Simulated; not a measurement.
# BaCeO3 (Pm-3m): following an unstable mode, part 3 of 3

Which phase does BaCeO3 (Pm-3m) fall into along its unstable mode, and how much energy does it gain?

DFT PBEsol+U, scalar-relativistic, plane waves, PAW.

So far. Step 5 (Energy along the mode, all amplitudes (two of the runs …): The lowest of the steps tried is the last one, at 0.6 Å, 51.2 meV/atom below the parent; the bottom of the well need not coincide with a step. Step 7 (The new phase in its own primitive cell): The largest force component left is 0.16 meV/Å and the pressure is 0.001 GPa, within the tolerances set. The cell now holds 16.85 Å³/atom. The relaxed cell has a, b, c = 6.188, 8.720, 6.246 Å (conventional setting).

The database entry behind the starting cell is an old determination (1934), so it need not match the best structure at ambient conditions.

## Step 8: Modes of the new phase

A relaxed structure may still be a saddle point, so its zone-centre modes are computed. The response to a homogeneous field gives the Born charges and the dielectric tensor.

Contents of input.yaml:

```yaml
crystal:
  lattice:
    - [-3.0937664401, 4.3597637519, 3.1232423802]
    - [3.0937664401, -4.3597637519, 3.1232423802]
    - [3.0937664401, 4.3597637519, -3.1232423802]
  atoms:
    - { symbol: Ba, position: [0.7622243956, 0.0122243956, 0.75] }
    - { symbol: Ba, position: [0.2377756044, 0.9877756044, 0.25] }
    - { symbol: Ce, position: [0.0, 0.5, 0.5] }
    - { symbol: Ce, position: [0.5, 0.5, 0.0] }
    - { symbol: O, position: [0.6597685452, 0.4097685452, 0.25] }
    - { symbol: O, position: [0.3402314548, 0.5902314548, 0.75] }
    - { symbol: O, position: [0.8016104184, 0.0, 0.3016104184] }
    - { symbol: O, position: [0.1983895816, 0.0, 0.6983895816] }
    - { symbol: O, position: [0.1983895816, 0.5, 0.1983895816] }
    - { symbol: O, position: [0.8016104184, 0.5, 0.8016104184] }
kpoints:
  mp_grid: { grid: [4, 4, 4] }
hamiltonian:
  xc: pbesol
  hubbard: { sites: [{ species: Ce, l: f, u_eff: 5.0 }] }
scf:
  occupations: { method: fixed }
  convergence: { dr2_threshold: 1.0e-10 }
output:
  eigenvalues: true
phonons:
  method: dfpt
  dielectric: true
  rigid_motions: translations
```

The run is started by

```sh
dft run input.yaml --threads 8 --pin off --max-ram 14336MiB --backend cpu --events-out ev --progress --plain --runs-dir out
```

Numbers of over 12 decimals in the logs are rounded to 6 here.

The program printed:

```text
[...]
Crystal: 10 atoms, lattice volume = 168.506 Å³
Basis set: ecut = 420 eV, 3315 PW (Γ), exchange–correlation on 96×96×96 points (8 copies of the dense FFT grid, shifted against one another)
Bands: 50, of which v1, the nominal top of the filled ones, is band 40 counted from 1 (39 counted from 0)
Symmetry: 8 space group operations
k-points: 36 of 64 (irreducible under 1 space group operation, time reversal used)
[...]
SCF iter   1: F=—  HF=-28081.169478 eV  |F-HF|=—  |Δ(HF+E_count)|=         —  Δρ=1.47e-1  dr2=2.01e1  ethr=3.10e-3  ⟨swp⟩=8.8  Hψ=9524  notcnv=0  defer=230
[...]
SCF iter  13: F=-28072.712886 eV  HF=-28072.712886 eV  |F-HF|=3.64e-12  |Δ(HF+E_count)|=  1.86e-10  Δρ=9.64e-8  dr2=2.37e-11  ethr=1.00e-12  ⟨swp⟩=21.1  Hψ=17810  notcnv=0
SCF 1 converged in 13 iterations: F = -28072.712886 eV  dr2 = 2.37e-11
[...]
NSCF: frozen V_eff on 4 k-points
[...]
DFPT response loops at Γ: preconditioner auto → Resta (q_TF=auto, 2.410 Å⁻¹)  ε∞=4.7 (no band partly filled); β = 1.00, the filter's whole step (`scf.mixing.beta` (0.50) is not read by the response loops at its default; to damp them type it under 1.00, their step now; it binds the ground state too); Broyden in place of MSR1
── the response to a field inside a basis, on 4×4×4 k-points: an SCF that follows is theirs, and a resumed run solves both again ──
Bands: 41, of which v1, the nominal top of the filled ones, is band 40 counted from 1 (39 counted from 0)
k-points: 17 of 64
[...]
Eigensolver: Dense (17 Hₖ)
SCF iter   1: F=—  HF=-28072.437932 eV  |F-HF|=—  |Δ(HF+E_count)|=         —  Δρ=6.45e-4  dr2=2.23e-4  ethr=1.00e-1
[...]
SCF iter   9: F=-28072.438003 eV  HF=-28072.438003 eV  |F-HF|=3.64e-12  |Δ(HF+E_count)|=  3.82e-10  Δρ=1.46e-7  dr2=4.12e-11  ethr=1.69e-12
SCF 1 converged in 9 iterations: F = -28072.438003 eV  dr2 = 4.12e-11
[...]
SCF converged after 13 iterations
Free energy (F): -28072.712886 eV
[...]
Internal energy: -28072.712886 eV  (E = F + TS)
E sigma→0 (E₀):  -28072.712886 eV
Fermi energy:    9.120071 eV
[...]
--- Band table (eV; the first three rows and the last of 36) ---
  k-point 0: bands = [... 36 lower, 8.5583, 8.9900, 9.0859, 9.1201, 11.8873, 11.9034, 11.9221, 12.1937, ... 6 higher]
  k-point 1: bands = [... 36 lower, 8.5389, 8.6522, 8.8373, 8.9171, 11.9672, 12.0013, 12.0145, 12.2115, ... 6 higher]
  k-point 2: bands = [... 36 lower, 8.5241, 8.5241, 8.6513, 8.6513, 12.1454, 12.1454, 12.1918, 12.1918, ... 6 higher]
  k-point 35: bands = [... 36 lower, 8.8060, 8.9061, 8.9737, 9.0916, 12.0025, 12.0215, 12.1913, 12.2033, ... 6 higher]
Occupation matrices written to <dir>
[...]
k mesh reduced under 1 symmetry operation, with k and −k counted as one. Each operation leaves every solved perturbation unchanged. A smaller set is not considered because the run has a Hubbard term
  ASR residual: 7.225e-5 → 0.000e0 eV/Å²; symmetrization residual: 1.226e-7 eV/Å²
  ASR residual per site (eV/Å²): 1.68e-5 1.68e-5 2.24e-6 2.24e-6 7.22e-5 7.22e-5 3.31e-5 3.31e-5 3.31e-5 3.31e-5
  Γ frequencies (cm⁻¹): 0.00 0.00 0.00 60.07 69.54 84.78 97.86 111.74 114.41 121.10 130.55 153.19 177.88 180.58 186.86 191.08 226.22 227.90 242.61 247.24 278.56 287.68 288.47 322.78 342.84 362.70 366.45 382.18 400.88 680.49
  ε∞ (high-frequency dielectric tensor):
        5.006605     0.000000     0.000000
        0.000000     5.045084     0.000000
        0.000000     0.000000     5.148997
  ε⁰ (static dielectric tensor: ions relaxed, cell fixed):
       45.982276     0.000000     0.000000
        0.000000    27.791921    -0.000000
        0.000000    -0.000000    24.495853
  ε⁰ − ε∞ (ionic part):
       40.975672     0.000000     0.000000
        0.000000    22.746837    -0.000000
        0.000000    -0.000000    19.346856
  softest optical mode at Γ: 60.07 cm⁻¹; the repairs (sum rule, projections) moved no ω² at Γ by more than (1.14 cm⁻¹)²
  Born effective charges Z* (e; rows j = field, columns β = displacement):
    site 0:
         2.62405    0.00000   -0.00000
         0.00000    2.49979   -0.00000
         0.00000    0.00000    2.90193
    site 1:
         2.62405    0.00000   -0.00000
         0.00000    2.49979   -0.00000
         0.00000    0.00000    2.90193
    site 2:
         5.47854    0.00000   -0.00000
         0.00000    5.71406    0.21422
         0.00000   -0.59450    5.69551
    site 3:
         5.47854    0.00000   -0.00000
         0.00000    5.71406   -0.21422
         0.00000    0.59450    5.69551
    site 4:
        -1.58789    0.00000   -0.00000
         0.00000   -4.63265   -0.00000
         0.00000    0.00000   -2.09367
    site 5:
        -1.58789    0.00000   -0.00000
         0.00000   -4.63265   -0.00000
         0.00000    0.00000   -2.09367
    site 6:
        -3.25735   -0.00000   -1.44812
         0.00000   -1.79060   -0.00000
        -1.41771    0.00000   -3.25188
    site 7:
        -3.25735    0.00000   -1.44812
         0.00000   -1.79060   -0.00000
        -1.41771    0.00000   -3.25188
    site 8:
        -3.25735    0.00000    1.44812
         0.00000   -1.79060   -0.00000
         1.41771    0.00000   -3.25188
    site 9:
        -3.25735    0.00000    1.44812
         0.00000   -1.79060   -0.00000
         1.41771    0.00000   -3.25188
  Z* charge neutrality: 1.534e-2 e pre-enforcement
  solved inside a basis spanned on kpoints, on 4×4×4 k-points, its susceptibility summed on 6×8×6: ε∞ is read to err by 3.1e-2, Z* by 3.0e-2 e (field_mesh: kpoints solves on kpoints); Z* is corrected for what the basis lacks
  optical modes at Γ without the LO–TO term, one row a degenerate level:
      ω (cm⁻¹)  modes    IR ((D/Å)²/amu)
         60.07      1             0.0000
[...]
optical modes at Γ + LO–TO along q̂ = [1.0000, 0.0000, 0.0000]:
      ω (cm⁻¹)  modes    IR ((D/Å)²/amu)
[...]
optical modes at Γ + LO–TO along q̂ = [0.0000, 1.0000, 0.0000]:
      ω (cm⁻¹)  modes    IR ((D/Å)²/amu)
[...]
optical modes at Γ + LO–TO along q̂ = [0.0000, 0.0000, 1.0000]:
      ω (cm⁻¹)  modes    IR ((D/Å)²/amu)
[...]
247.24      1             0.0000
        259.94      1             0.7687
        287.68      1             0.0000
        288.47      1             0.0000
        319.91      1             3.7653
        322.78      1             0.0000
        342.84      1             0.0000
        362.70      1             0.0000
        366.45      1            45.2764
        382.18      1            56.0467
        596.63      1            94.0581
        680.49      1             0.0000
```

Elapsed: 2.5 min, on 8 threads of AMD EPYC 7R43, shared host; peak memory 4.8 GiB.

This step gave:

| Item | Value |
| --- | --- |
| sum-rule residual before enforcement | 7.22e-5 eV/Å² |
| miss of the charge sum rule | 0.01534 e |
| estimated error of the dielectric tensor | 0.03124 |
| estimated error of the Born charges | 0.02955 e |
| point group | mmm |
| highest optical mode at the zone centre (no LO-TO term) | 680.5 cm⁻¹ |
| lowest optical zone-centre mode | 60.07 cm⁻¹ |
| mean high-frequency dielectric constant | 5.067 |
| largest Born charge (third of the trace) | 5.629 e |
| mean static dielectric constant | 32.76 |
| top of the zone-centre spectrum with the field | 680.5 cm⁻¹ |

Without the LO-TO term. Patterns of degenerate modes are one choice out of their space. Modes at Γ, with each element's share of the kinetic energy:

| mode | frequency (cm⁻¹) | symmetry | Ba % | Ce % | O % |
| --- | --- | --- | --- | --- | --- |
| 1 | 0.0 | acoustic | 42 | 43 | 15 |
| 2 | 0.0 | acoustic | 42 | 43 | 15 |
| 3 | 0.0 | acoustic | 42 | 43 | 15 |
| 4 | 60.1 | B2g | 67 | 0 | 33 |
| 5 | 69.5 | B3u | 42 | 11 | 47 |
| 6 | 84.8 | B1g | 0 | 0 | 100 |
| 7 | 97.9 | B3g | 99 | 0 | 1 |
| 8 | 111.7 | Ag | 99 | 0 | 1 |
| 9 | 114.4 | B2u | 57 | 29 | 14 |
| 10 | 121.1 | B2g | 30 | 0 | 70 |
| 11 | 130.6 | B1u | 57 | 33 | 10 |
| 12 | 153.2 | B3u | 14 | 13 | 73 |
| 13 | 177.9 | B2u | 0 | 53 | 47 |
| 14 | 180.6 | Au | 0 | 31 | 69 |
| 15 | 186.9 | B3u | 2 | 29 | 69 |
| 16 | 191.1 | B1u | 0 | 73 | 27 |
| 17 | 226.2 | B1u | 0 | 37 | 63 |
| 18 | 227.9 | Au | 0 | 69 | 31 |
| 19 | 242.6 | B2u | 1 | 72 | 27 |
| 20 | 247.2 | Ag | 1 | 0 | 99 |
| 21 | 278.6 | B1u | 0 | 11 | 88 |
| 22 | 287.7 | B3g | 1 | 0 | 99 |
| 23 | 288.5 | B2g | 3 | 0 | 97 |
| 24 | 322.8 | Ag | 0 | 0 | 100 |
| 25 | 342.8 | B3g | 0 | 0 | 100 |
| 26 | 362.7 | B1g | 0 | 0 | 100 |
| 27 | 366.4 | B2u | 0 | 2 | 98 |
| 28 | 382.2 | B3u | 0 | 4 | 96 |
| 29 | 400.9 | B1u | 0 | 2 | 97 |
| 30 | 680.5 | B3g | 0 | 0 | 100 |

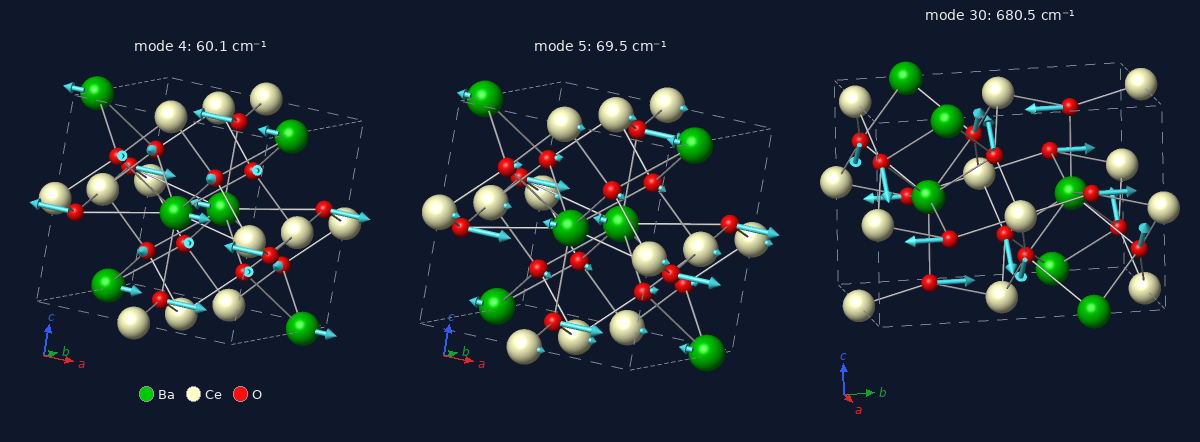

Displacement patterns of modes 4, 5 and 30 at Γ; arrows are exaggerated. Some periodic images of atoms are drawn too.

Optical modes at the zone centre, without and with the macroscopic field of the longitudinal modes; each column is sorted by frequency, so a row need not hold one and the same mode. Modes with and without the field, by row:

| rank among optical modes | no field (cm⁻¹) | q along (1, 0, 0) (cm⁻¹) | q along (0, 1, 0) (cm⁻¹) | q along (0, 0, 1) (cm⁻¹) |
| --- | --- | --- | --- | --- |
| 1 | 60.1 | 60.1 | 60.1 | 60.1 |
| 2 | 69.5 | 84.8 | 69.5 | 69.5 |
| 3 | 84.8 | 97.9 | 84.8 | 84.8 |
| 4 | 97.9 | 101 | 97.9 | 97.9 |
| 5 | 111.7 | 111.7 | 111.7 | 111.7 |
| 6 | 114.4 | 114.4 | 121.1 | 114.4 |
| 7 | 121.1 | 121.1 | 121.3 | 121.1 |
| 8 | 130.6 | 130.6 | 130.6 | 135.5 |
| 9 | 153.2 | 153.2 | 153.2 | 153.2 |
| 10 | 177.9 | 177.9 | 180.6 | 177.9 |
| 11 | 180.6 | 180.6 | 186.9 | 180.6 |
| 12 | 186.9 | 191.1 | 191.1 | 186.9 |
| 13 | 191.1 | 226.2 | 211.5 | 204.5 |
| 14 | 226.2 | 227.9 | 226.2 | 227.9 |
| 15 | 227.9 | 242.6 | 227.9 | 242.6 |
| 16 | 242.6 | 247.2 | 247.2 | 247.2 |
| 17 | 247.2 | 253.3 | 278.6 | 259.9 |
| 18 | 278.6 | 278.6 | 287.7 | 287.7 |
| 19 | 287.7 | 287.7 | 288.5 | 288.5 |
| 20 | 288.5 | 288.5 | 288.5 | 319.9 |
| 21 | 322.8 | 322.8 | 322.8 | 322.8 |
| 22 | 342.8 | 342.8 | 342.8 | 342.8 |
| 23 | 362.7 | 362.7 | 362.7 | 362.7 |
| 24 | 366.4 | 366.4 | 382.2 | 366.4 |
| 25 | 382.2 | 400.9 | 400.9 | 382.2 |
| 26 | 400.9 | 588.2 | 573.7 | 596.6 |
| 27 | 680.5 | 680.5 | 680.5 | 680.5 |

Born charge (rows field, columns displacement) (e), principal values of the symmetric part by kind of site:

| atom | atoms with these values | low | middle | high | mean |
| --- | --- | --- | --- | --- | --- |
| Ba1 | 2 | 2.50 | 2.62 | 2.90 | 2.68 |
| Ce3 | 2 | 5.48 | 5.51 | 5.90 | 5.63 |
| O5 | 2 | -4.63 | -2.09 | -1.59 | -2.77 |
| O7 | 4 | -4.69 | -1.82 | -1.79 | -2.77 |

In full for O7:

```
-3.26  0.00 -1.45
 0.00 -1.79  0.00
-1.42  0.00 -3.25
```

High-frequency dielectric tensor:

```
5.01 0.00 0.00
0.00 5.05 0.00
0.00 0.00 5.15
```

Static dielectric tensor (ions relaxed, fixed cell):

```
45.98  0.00  0.00
 0.00 27.79  0.00
 0.00  0.00 24.50
```

Transverse modes. Infrared lines, with heights relative to the strongest:

| position (cm⁻¹) | lines merged | relative intensity |
| --- | --- | --- |
| 60 | 1 | 0.0 |
| 70 | 1 | 18 |
| 85 | 1 | 0.0 |
| 98 | 1 | 0.0 |
| 112 | 1 | 0.0 |
| 114 | 1 | 7.9 |
| 121 | 1 | 0.0 |
| 130 | 1 | 6.0 |
| 153 | 1 | 0.0 |
| 178 | 1 | 47 |
| 181 | 1 | 0.0 |
| 187 | 1 | 47 |
| 191 | 1 | 31 |
| 226 | 1 | 39 |
| 228 | 1 | 0.0 |
| 243 | 1 | 31 |
| 247 | 1 | 0.0 |
| 279 | 1 | 19 |
| 288 | 2 | 0.0 |
| 323 | 1 | 0.0 |
| 343 | 1 | 0.0 |
| 363 | 1 | 0.0 |
| 366 | 1 | 81 |
| 382 | 1 | 100 |
| 401 | 1 | 80 |
| 680 | 1 | 0.0 |

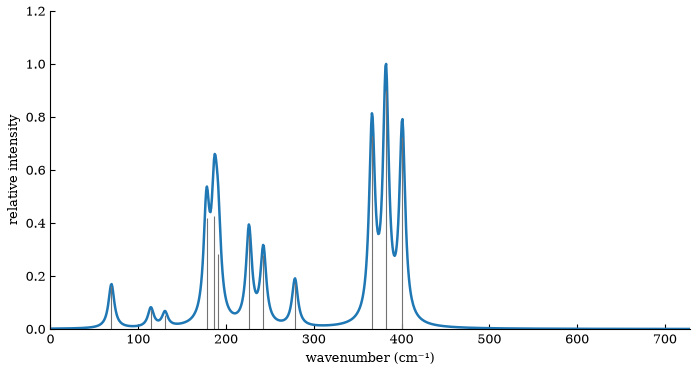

The infrared spectrum, broadened with Lorentzians of width 8 cm⁻¹; bars mark the lines.

Before it was imposed, the acoustic sum rule was missed by 7.2e-5 eV/Å² and the charge sum rule by 0.015 e. Small misses are needed for a sound result but don't prove that mesh and cutoff are converged. The lowest optical mode is real, 60.1 cm⁻¹.

## Step 9: The phases reached

The phases reached along the modes that were followed are set side by side.

Energies are those of the first relaxation, on the mesh of the frozen mode; space group, volume and gap are those of the last relaxation. Phases, by row:

| mode frozen in | space group | energy from parent (meV/atom) | volume (Å³/atom) | gap on mesh (eV) | lowest zone-centre optical mode (cm⁻¹) | largest shift (Å) |
| --- | --- | --- | --- | --- | --- | --- |
| parent | Pm-3m | 0 | 17.36 | 2.881 | – | – |
| q = (-0.5, -0.5, -0.5), 173i cm⁻¹ | I4/mcm | -54.39 | 16.85 | 2.784 | -87.3 | 0.562 |
| q = (-0.5, -0.5, -0.5), 173i cm⁻¹ | R-3c | -59.96 | 16.88 | 2.769 | -40.6 | 0.475 |
| q = (-0.5, -0.5, -0.5), 173i cm⁻¹ | Imma | -62.89 | 16.85 | 2.767 | 60.1 | 0.564 |

## Step 10: Results

| Item | Value |
| --- | --- |
| unstable mode of the parent | q = (-0.5, -0.5, -0.5), 173i cm⁻¹ |
| depth at the lowest point sampled | 51.2 meV/atom |
| largest atomic shift at that point | 0.6 Å |
| space group reached (within 0.01 Å) | Imma |
| energy gained over the parent (first relaxation, on the mesh of the frozen mode) | 62.9 meV/atom |
| volume per atom, phase reached | 16.9 Å³ |
| gap on the k-mesh, phase reached | 2.77 eV |
| lowest optical zone-centre mode, phase reached | 60.1 cm⁻¹ |
| highest optical mode at the zone centre (no LO-TO term), phase reached | 680 cm⁻¹ |

**Reading.** Along this mode the structure falls into Imma, 62.9 meV/atom below the parent. At the parent's cell the well is 51.23 meV/atom deep on the steps tried, with its lowest point at a shift of 0.6 Å. That is the last step tried, so the steps alone don't bracket the bottom of the well. Relaxing atoms and cell changes the gain by +11.66 meV/atom against the lowest step (energies at zero smearing). The new phase has no imaginary mode at the zone centre of its cell; other wavevectors were not checked. Of the 3 patterns followed to their end from this parent, this one reaches the lowest energy. Each path keeps the symmetry of its pattern, so a lower phase may lie along a pattern not tried. Spin-orbit coupling is left out, which can matter for the heavy elements here.

[Logs are printed without paths, hosts, clocks, repeated set-up lines and the standing remarks that a program may print on its own settings, such as how far it seeks lower states.]

[Hosts, paths, dates, database ids (printed as entryN), source tags and the programs' standing remarks are cut or masked in the printed files.]
